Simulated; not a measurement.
# F_i in LiF: formation energy and charge states

An F interstitial, placed in a void with 8 neighbours (F_i) in LiF (Fm3̄m), in a supercell of 54 atoms. The energies are HSE06 results of an electronic-structure code. Zero on the horizontal axis is the valence edge.

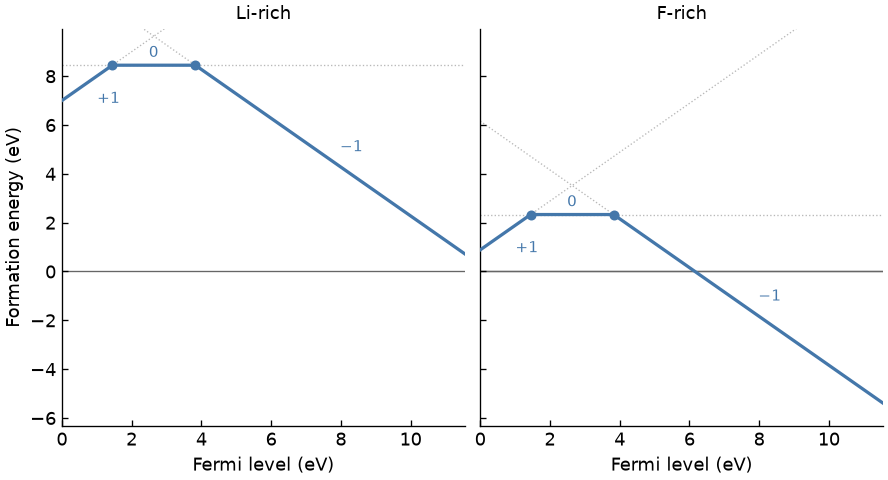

From the valence edge to the conduction edge the lowest charge state goes +1 → 0 → −1. The transition levels are ε(+1/0) = 1.45 eV and ε(0/−1) = 3.83 eV above the valence edge. Going from Li-rich to F-rich conditions lowers all formation energies by 6.12 eV and leaves the transition levels where they are. Dotted lines continue the other charge states. Under F-rich conditions the energy falls below zero for some positions of the Fermi level, where the crystal would take up the defect by itself. Each limit is set by that element alone; where another compound of these elements is stable, the true range is narrower. Charge states from +1 to −1 were run. Only this site was run; in some charge states another one may be lower. Charged states carry corrections for the periodic images and the potential's zero, of up to 0.53 eV. The gap is 11.55 eV in HSE06; for gaps this wide it too falls short as a rule.

Values given without a source come from calculations.

Wall times in the study that this comes from, which may hold more runs than are used here, all on 8 threads of Arm Neoverse V2, shared host:

| run | level | formula | atoms | charge | k-mesh | cutoff | runs | wall time |
| --- | --- | --- | --- | --- | --- | --- | --- | --- |
| relaxation of atoms, from a saved state | HSE06 | Li27F28 | 55 | -1 | 1×1×1 | 420 eV | 1 | 22 s |
| relaxation of atoms, from a saved state | HSE06, spin-polarised | Li27F28 | 55 | 0 | 1×1×1 | 420 eV | 1 | 2 min |
| relaxation of atoms, from a saved state | HSE06 | Li27F28 | 55 | +1 | 1×1×1 | 420 eV | 1 | 60 s |
| SCF, from a saved state | HSE06 | Li27F28 | 55 | -1 | 1×1×1 | 420 eV | 2 | 13 to 28 s each |
| SCF and fields at the nuclei, from a saved state | HSE06, spin-polarised | Li27F28 | 55 | 0 | 1×1×1 | 420 eV | 1 | 34 s |
| SCF, from a saved state | HSE06 | Li27F28 | 55 | +1 | 1×1×1 | 420 eV | 2 | 10 to 47 s each |
| SCF and bands | HSE06 | LiF | 2 | 0 | 3×3×3 | 420 eV | 2 | 5.1 to 78 s each |
| SCF, from a saved state | HSE06, spin-polarised | Li27F28 | 55 | 0 | 1×1×1 | 420 eV | 1 | 97 s |
| place-levels (post-processing) | HSE06 | Li27F28 | 55 | 0 | – | – | 1 | 0.14 s |

Each time is that of one step. Some steps read the files of earlier runs, which need not all be listed here.
